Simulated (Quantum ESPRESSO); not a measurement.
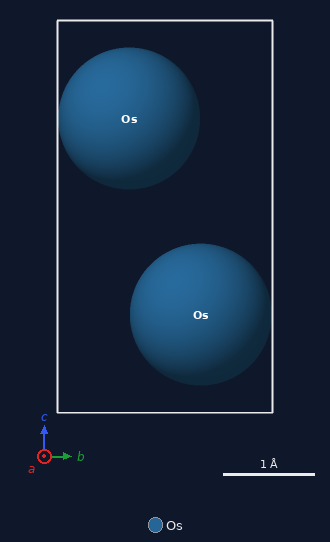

Figure 1. The input geometry (spheres-only view of the cell of the calculation, along the a axis).

## Run report: Os, projected density-of-states run (part 1 of 3)

System: Os (2 atoms in the cell).
Method: Kohn-Sham DFT of a periodic cell, r2SCAN, DFT+U, PseudoDojo 0.4.1 SR PBEsol standard, spin-polarised (Quantum ESPRESSO 7.5).

The structure derives from an entry of the Crystallography Open Database.

## The input
```
&CONTROL
  calculation = 'scf'
  prefix = 'pwscf'
  outdir = './tmp'
  pseudo_dir = './pseudo'
  tprnfor = .true.
  disk_io = 'low'
/
&SYSTEM
  space_group = 194
  A = 2.7341
  C = 4.3197
  nat = 1
  ntyp = 1
  ecutwfc = 74
  nbnd = 27
  input_dft = 'r2scan'
  occupations = 'smearing'
  smearing = 'fd'
  degauss = 0.00367493
  nspin = 2
  starting_magnetization(1) = 0.0625
  starting_ns_eigenvalue(1,1,1) = 0.106
  starting_ns_eigenvalue(2,1,1) = 0.019
  starting_ns_eigenvalue(3,1,1) = 0.912
  starting_ns_eigenvalue(4,1,1) = 0.243
  starting_ns_eigenvalue(5,1,1) = 0.012
  starting_ns_eigenvalue(1,2,1) = 0.845
  starting_ns_eigenvalue(2,2,1) = 0.075
  starting_ns_eigenvalue(3,2,1) = 0.795
  starting_ns_eigenvalue(4,2,1) = 0.556
  starting_ns_eigenvalue(5,2,1) = 0.769
  nosym = .true.
/
&ELECTRONS
  conv_thr = 1d-08
  electron_maxstep = 120
  mixing_beta = 0.3
/
ATOMIC_SPECIES
Os   190.2300 Os.upf
ATOMIC_POSITIONS crystal_sg
Os     0.6666666667    0.3333333333    0.7500000000
K_POINTS automatic
4 4 2 0 0 0
HUBBARD {ortho-atomic}
U Os-5d 5.3
```

## File nscf.in
```
&CONTROL
  calculation = 'nscf'
  prefix = 'pwscf'
  outdir = './tmp'
  pseudo_dir = './pseudo'
  disk_io = 'low'
/
&SYSTEM
  space_group = 194
  A = 2.7341
  C = 4.3197
  nat = 1
  ntyp = 1
  ecutwfc = 74
  nbnd = 27
  input_dft = 'r2scan'
  occupations = 'tetrahedra_opt'
  nspin = 2
  starting_magnetization(1) = 0.0625
  starting_ns_eigenvalue(1,1,1) = 0.106
  starting_ns_eigenvalue(2,1,1) = 0.019
  starting_ns_eigenvalue(3,1,1) = 0.912
  starting_ns_eigenvalue(4,1,1) = 0.243
  starting_ns_eigenvalue(5,1,1) = 0.012
  starting_ns_eigenvalue(1,2,1) = 0.845
  starting_ns_eigenvalue(2,2,1) = 0.075
  starting_ns_eigenvalue(3,2,1) = 0.795
  starting_ns_eigenvalue(4,2,1) = 0.556
  starting_ns_eigenvalue(5,2,1) = 0.769
  nosym = .true.
/
&ELECTRONS
  conv_thr = 1d-08
  electron_maxstep = 120
  mixing_beta = 0.3
/
ATOMIC_SPECIES
Os   190.2300 Os.upf
ATOMIC_POSITIONS crystal_sg
Os     0.6666666667    0.3333333333    0.7500000000
K_POINTS automatic
6 6 3 0 0 0
HUBBARD {ortho-atomic}
U Os-5d 5.3
```

## File projwfc.in
```
&PROJWFC
  prefix = 'pwscf'
  outdir = './tmp'
  filpdos = 'p'
  Emin = 11
  Emax = 36
  DeltaE = 0.05
/
```

Run on 1 thread of Arm Neoverse V1, 24 GiB of memory available, shared host.

Command:
```bash
OMP_NUM_THREADS=1 pw.x -in pw.in > pw.out
OMP_NUM_THREADS=1 pw.x -in nscf.in > nscf.out
OMP_NUM_THREADS=1 projwfc.x -in projwfc.in > projwfc.out
```

## What the program printed
```
This program is part of the open-source Quantum ESPRESSO suite
     for quantum simulation of materials; please cite
         "P. Giannozzi et al., J. Phys.:Condens. Matter 21 395502 (2009);
         "P. Giannozzi et al., J. Phys.:Condens. Matter 29 465901 (2017);
         "P. Giannozzi et al., J. Chem. Phys. 152 154105 (2020);
          URL
     in publications or presentations arising from this work. More details at

     IMPORTANT: XC functional enforced from input :
     Exchange-correlation= R2SCAN
                           (   0   0   0   0   0 497 498)
     Any further DFT definition will be discarded
     Please, verify this is what you really want

     Message from routine setup :
     BEWARE: nonlinear core correction is not consistent with meta-GGA

     G-vector sticks info
     --------------------
     sticks:   dense  smooth     PW     G-vecs:    dense   smooth      PW
     Sum         547     547    187                16275    16275    3067

     Using Slab Decomposition

     bravais-lattice index     =            4
     lattice parameter (alat)  =       5.1667  a.u.
     unit-cell volume          =     188.7164 (a.u.)^3
     number of atoms/cell      =            2
     number of atomic types    =            1
     number of electrons       =        32.00
     number of Kohn-Sham states=           27
     kinetic-energy cutoff     =      74.0000  Ry
     charge density cutoff     =     296.0000  Ry
     scf convergence threshold =      1.0E-08
     mixing beta               =       0.3000
     number of iterations used =            8  plain     mixing
     Exchange-correlation= R2SCAN
                           (   0   0   0   0   0 497 498)
     Hubbard projectors: ortho-atomic
     Hubbard parameters of DFT+U (Dudarev formulation) in eV:
     U(Os-5d) =  5.3000

     Internal variables: lda_plus_u =T, lda_plus_u_kind = 0

     Internal variables: orbital_resolved =F, hub_pot_fix =F, apply_U = F

     celldm(1)=   5.166700  celldm(2)=   0.000000  celldm(3)=   1.579935
     celldm(4)=   0.000000  celldm(5)=   0.000000  celldm(6)=   0.000000

     crystal axes: (cart. coord. in units of alat)
               a(1) = (   1.000000   0.000000   0.000000 )
               a(2) = (  -0.500000   0.866025   0.000000 )
               a(3) = (   0.000000   0.000000   1.579935 )

     reciprocal axes: (cart. coord. in units 2 pi/alat)
               b(1) = (  1.000000  0.577350 -0.000000 )
               b(2) = (  0.000000  1.154701  0.000000 )
               b(3) = (  0.000000 -0.000000  0.632937 )

     PseudoPot. # 1 for Os read from file:
     Os.upf
     Pseudo is Norm-conserving + core correction, Zval = 16.0
     Generated using ONCVPSP code by D. R. Hamann
     Using radial grid of 1328 points,  8 beta functions with:
                l(1) =   0
                l(2) =   0
                l(3) =   1
                l(4) =   1
                l(5) =   2
                l(6) =   2
                l(7) =   3
                l(8) =   3

     atomic species   valence    mass     pseudopotential
     Os               16.00   190.23000     Os( 1.00)

     Starting magnetic structure
     atomic species   magnetization
     Os              0.062

     No symmetry found

   Cartesian axes

     site n.     atom                  positions (alat units)
         1        Os     tau(   1) = (   0.5000000   0.2886751   1.1849512  )
         2        Os     tau(   2) = (   0.0000000   0.5773503   0.3949837  )

     number of k points=    20  Fermi-Dirac smearing, width (Ry)=  0.0037
                       cart. coord. in units 2pi/alat
        k(    1) = (   0.0000000   0.0000000   0.0000000), wk =   0.0312500
        k(    2) = (   0.0000000   0.0000000  -0.3164687), wk =   0.0312500
        k(    3) = (   0.0000000   0.2886751   0.0000000), wk =   0.0625000
        k(    4) = (   0.0000000   0.2886751  -0.3164687), wk =   0.0625000
        k(    5) = (   0.0000000  -0.5773503   0.0000000), wk =   0.0312500
        k(    6) = (   0.0000000  -0.5773503  -0.3164687), wk =   0.0312500
        k(    7) = (   0.2500000   0.1443376   0.0000000), wk =   0.0625000
        k(    8) = (   0.2500000   0.1443376  -0.3164687), wk =   0.0625000
        k(    9) = (   0.2500000   0.4330127   0.0000000), wk =   0.0625000
        k(   10) = (   0.2500000   0.4330127  -0.3164687), wk =   0.0625000
        k(   11) = (   0.2500000  -0.4330127   0.0000000), wk =   0.0625000
        k(   12) = (   0.2500000  -0.4330127  -0.3164687), wk =   0.0625000
        k(   13) = (   0.2500000  -0.1443376   0.0000000), wk =   0.0625000
        k(   14) = (   0.2500000  -0.1443376  -0.3164687), wk =   0.0625000
        k(   15) = (  -0.5000000  -0.2886751   0.0000000), wk =   0.0312500
        k(   16) = (  -0.5000000  -0.2886751  -0.3164687), wk =   0.0312500
        k(   17) = (  -0.5000000   0.0000000   0.0000000), wk =   0.0625000
        k(   18) = (  -0.5000000   0.0000000  -0.3164687), wk =   0.0625000
        k(   19) = (  -0.5000000  -0.8660254   0.0000000), wk =   0.0312500
        k(   20) = (  -0.5000000  -0.8660254  -0.3164687), wk =   0.0312500

     Dense  grid:    16275 G-vectors     FFT dimensions: (  30,  30,  45)

     WARNING: libxc functional with ID  497 depends
      on external parameters: check the user_guide of
      QE if you need to modify them or to check their
      default values.

     WARNING: libxc functional with ID  498 depends
      on external parameters: check the user_guide of
      QE if you need to modify them or to check their
      default values.
     Generating pointlists ...
     new r_m :   0.4036 (alat units)  2.0854 (a.u.) for type    1

     Initial potential from superposition of free atoms

     starting charge      31.9996, renormalised to      32.0000

     STARTING HUBBARD OCCUPATIONS:

     =================== HUBBARD OCCUPATIONS ===================
     ------------------------ ATOM    1 ------------------------
     Tr[ns(  1)] (up, down, total) =   5.00000  1.00000  6.00000
     Atomic magnetic moment for atom   1 =   4.00000
     SPIN  1
     eigenvalues:
       1.000  1.000  1.000  1.000  1.000
     eigenvectors (columns):
       1.000  0.000  0.000  0.000  0.000
       0.000  1.000  0.000  0.000  0.000
       0.000  0.000  1.000  0.000  0.000
       0.000  0.000  0.000  1.000  0.000
       0.000  0.000  0.000  0.000  1.000
     occupation matrix ns (before diag.):
       1.000  0.000  0.000  0.000  0.000
       0.000  1.000  0.000  0.000  0.000
       0.000  0.000  1.000  0.000  0.000
       0.000  0.000  0.000  1.000  0.000
       0.000  0.000  0.000  0.000  1.000
     SPIN  2
     eigenvalues:
       0.200  0.200  0.200  0.200  0.200
     eigenvectors (columns):
       1.000  0.000  0.000  0.000  0.000
       0.000  1.000  0.000  0.000  0.000
       0.000  0.000  1.000  0.000  0.000
       0.000  0.000  0.000  1.000  0.000
       0.000  0.000  0.000  0.000  1.000
     occupation matrix ns (before diag.):
       0.200  0.000  0.000  0.000  0.000
       0.000  0.200  0.000  0.000  0.000
       0.000  0.000  0.200  0.000  0.000
       0.000  0.000  0.000  0.200  0.000
       0.000  0.000  0.000  0.000  0.200
     ------------------------ ATOM    2 ------------------------
     Tr[ns(  2)] (up, down, total) =   5.00000  1.00000  6.00000
     Atomic magnetic moment for atom   2 =   4.00000
     SPIN  1
     eigenvalues:
       1.000  1.000  1.000  1.000  1.000
     eigenvectors (columns):
       1.000  0.000  0.000  0.000  0.000
       0.000  1.000  0.000  0.000  0.000
       0.000  0.000  1.000  0.000  0.000
       0.000  0.000  0.000  1.000  0.000
       0.000  0.000  0.000  0.000  1.000
     occupation matrix ns (before diag.):
       1.000  0.000  0.000  0.000  0.000
       0.000  1.000  0.000  0.000  0.000
       0.000  0.000  1.000  0.000  0.000
       0.000  0.000  0.000  1.000  0.000
       0.000  0.000  0.000  0.000  1.000
     SPIN  2
     eigenvalues:
       0.200  0.200  0.200  0.200  0.200
     eigenvectors (columns):
       1.000  0.000  0.000  0.000  0.000
       0.000  1.000  0.000  0.000  0.000
       0.000  0.000  1.000  0.000  0.000
       0.000  0.000  0.000  1.000  0.000
       0.000  0.000  0.000  0.000  1.000
     occupation matrix ns (before diag.):
       0.200  0.000  0.000  0.000  0.000
       0.000  0.200  0.000  0.000  0.000
       0.000  0.000  0.200  0.000  0.000
       0.000  0.000  0.000  0.200  0.000
       0.000  0.000  0.000  0.000  0.200

     Number of occupied Hubbard levels =   12.0000

     Atomic wfc used for Hubbard projectors are orthogonalized

     Starting wfcs are   20 randomized atomic wfcs +    7 random wfcs

     Self-consistent Calculation

     iteration #  1     ecut=    74.00 Ry     beta= 0.30
     Davidson diagonalization with overlap
     ethr =  1.00E-02,  avg # of iterations =  5.2

     =================== HUBBARD OCCUPATIONS ===================
     ------------------------ ATOM    1 ------------------------
     Tr[ns(  1)] (up, down, total) =   4.00758  2.74412  6.75170
     Atomic magnetic moment for atom   1 =   1.26346
     SPIN  1
     eigenvalues:
       0.794  0.794  0.794  0.812  0.812
     eigenvectors (columns):
       1.000 -0.016 -0.013 -0.000  0.000
      -0.010  0.216 -0.976  0.001  0.001
       0.018  0.976  0.216  0.002 -0.001
      -0.000 -0.002 -0.000  0.934 -0.357
      -0.000 -0.000  0.001  0.357  0.934
     occupation matrix ns (before diag.):
       0.794  0.000 -0.000 -0.000  0.000
       0.000  0.794 -0.000  0.000  0.000
      -0.000 -0.000  0.794  0.000  0.000
      -0.000  0.000  0.000  0.812 -0.000
       0.000  0.000  0.000 -0.000  0.812
     SPIN  2
     eigenvalues:
       0.544  0.544  0.552  0.552  0.552
     eigenvectors (columns):
      -0.000  0.000 -0.025  0.039 -0.999
      -0.001 -0.046  0.942  0.332 -0.011
       0.044  0.000 -0.332  0.941  0.045
      -0.999  0.025 -0.015  0.041  0.002
       0.025  0.999  0.044  0.014 -0.001
     occupation matrix ns (before diag.):
       0.552  0.000 -0.000 -0.000  0.000
       0.000  0.552  0.000  0.000  0.000
      -0.000  0.000  0.552  0.000 -0.000
      -0.000  0.000  0.000  0.544 -0.000
       0.000  0.000 -0.000 -0.000  0.544
     ------------------------ ATOM    2 ------------------------
     Tr[ns(  2)] (up, down, total) =   4.00757  2.74413  6.75171
     Atomic magnetic moment for atom   2 =   1.26344
     SPIN  1
     eigenvalues:
       0.794  0.794  0.794  0.812  0.812
     eigenvectors (columns):
       1.000  0.014  0.009 -0.000 -0.000
      -0.007 -0.150  0.989  0.001  0.001
       0.015 -0.989 -0.150  0.001 -0.001
      -0.000  0.001  0.000  0.773 -0.635
       0.000  0.000 -0.002  0.635  0.773
     occupation matrix ns (before diag.):
       0.794  0.000 -0.000  0.000 -0.000
       0.000  0.794 -0.000 -0.000  0.000
      -0.000 -0.000  0.794  0.000 -0.000
       0.000 -0.000  0.000  0.812 -0.000
      -0.000  0.000 -0.000 -0.000  0.812
     SPIN  2
     eigenvalues:
       0.544  0.544  0.552  0.552  0.552
     eigenvectors (columns):
       0.000 -0.001  0.034 -0.015  0.999
       0.023 -0.040  0.068  0.997  0.012
      -0.038 -0.021  0.996 -0.068 -0.035
       0.864  0.501  0.044 -0.003 -0.001
      -0.501  0.864  0.002  0.046  0.001
     occupation matrix ns (before diag.):
       0.552  0.000 -0.000  0.000  0.000
       0.000  0.552 -0.000  0.000  0.000
      -0.000 -0.000  0.552  0.000 -0.000
       0.000  0.000  0.000  0.544  0.000
       0.000  0.000 -0.000  0.000  0.544

     Number of occupied Hubbard levels =   13.5034

     WARNING!!! Modifying starting ns matrices according to input values

     =================== HUBBARD OCCUPATIONS ===================
     ------------------------ ATOM    1 ------------------------
     Tr[ns(  1)] (up, down, total) =   1.29200  3.04000  4.33200
     Atomic magnetic moment for atom   1 =  -1.74800
     SPIN  1
     eigenvalues:
       0.012  0.019  0.106  0.243  0.912
     eigenvectors (columns):
       0.000  0.016 -1.000  0.000 -0.013
       0.001 -0.216  0.010 -0.001 -0.976
      -0.001 -0.976 -0.018 -0.002  0.216
      -0.357  0.002  0.000 -0.934 -0.000
       0.934  0.000  0.000 -0.357  0.001
     occupation matrix ns (before diag.):
       0.106  0.011 -0.001  0.000 -0.000
       0.011  0.870 -0.188  0.000 -0.001
      -0.001 -0.188  0.061  0.000  0.000
       0.000  0.000  0.000  0.214  0.077
      -0.000 -0.001  0.000  0.077  0.041
     SPIN  2
     eigenvalues:
       0.075  0.556  0.769  0.795  0.845
     eigenvectors (columns):
       0.000  0.039 -0.999 -0.025  0.000
      -0.046  0.332 -0.011  0.942  0.001
       0.000  0.941  0.045 -0.332 -0.044
       0.025  0.041  0.002 -0.015  0.999
       0.999  0.014 -0.001  0.044 -0.025
     occupation matrix ns (before diag.):
       0.769 -0.003 -0.008 -0.000 -0.000
      -0.003  0.767 -0.075 -0.002  0.032
      -0.008 -0.075  0.583 -0.011 -0.003
      -0.000 -0.002 -0.011  0.844 -0.019
      -0.000  0.032 -0.003 -0.019  0.077
     ------------------------ ATOM    2 ------------------------
     Tr[ns(  2)] (up, down, total) =   1.29200  3.04000  4.33200
     Atomic magnetic moment for atom   2 =  -1.74800
     SPIN  1
     eigenvalues:
       0.012  0.019  0.106  0.243  0.912
     eigenvectors (columns):
      -0.000 -0.014  1.000 -0.000 -0.009
       0.001  0.150 -0.007  0.001 -0.989
      -0.001  0.989  0.015  0.001  0.150
      -0.635 -0.001 -0.000  0.773 -0.000
       0.773 -0.000  0.000  0.635  0.002
     occupation matrix ns (before diag.):
       0.106  0.007  0.000 -0.000 -0.000
       0.007  0.892 -0.132  0.000 -0.001
       0.000 -0.132  0.039  0.000  0.000
      -0.000  0.000  0.000  0.150  0.113
      -0.000 -0.001  0.000  0.113  0.105
     SPIN  2
     eigenvalues:
       0.075  0.556  0.769  0.795  0.845
     eigenvectors (columns):
      -0.001 -0.015 -0.999 -0.034 -0.000
      -0.040  0.997 -0.012 -0.068 -0.023
      -0.021 -0.068  0.035 -0.996  0.038
       0.501 -0.003  0.001 -0.044 -0.864
       0.864  0.046 -0.001 -0.002  0.501
     occupation matrix ns (before diag.):
       0.769  0.003  0.001  0.000  0.000
       0.003  0.557  0.015  0.016  0.013
       0.001  0.015  0.794  0.006  0.015
       0.000  0.016  0.006  0.651 -0.334
       0.000  0.013  0.015 -0.334  0.270

     Number of occupied Hubbard levels =    8.6640

     total energy              =    -363.16008539 Ry
     estimated scf accuracy    <       7.53466826 Ry

     total magnetization       =     2.31 Bohr mag/cell
     absolute magnetization    =     2.34 Bohr mag/cell

     iteration #  2     ecut=    74.00 Ry     beta= 0.30
     Davidson diagonalization with overlap
     ethr =  1.00E-02,  avg # of iterations =  1.0
```

Run time: the Quantum ESPRESSO run behind this (2 atoms in its input) took 8.5 min on one thread of Arm Neoverse V1. The machine was shared, so the time is rough.
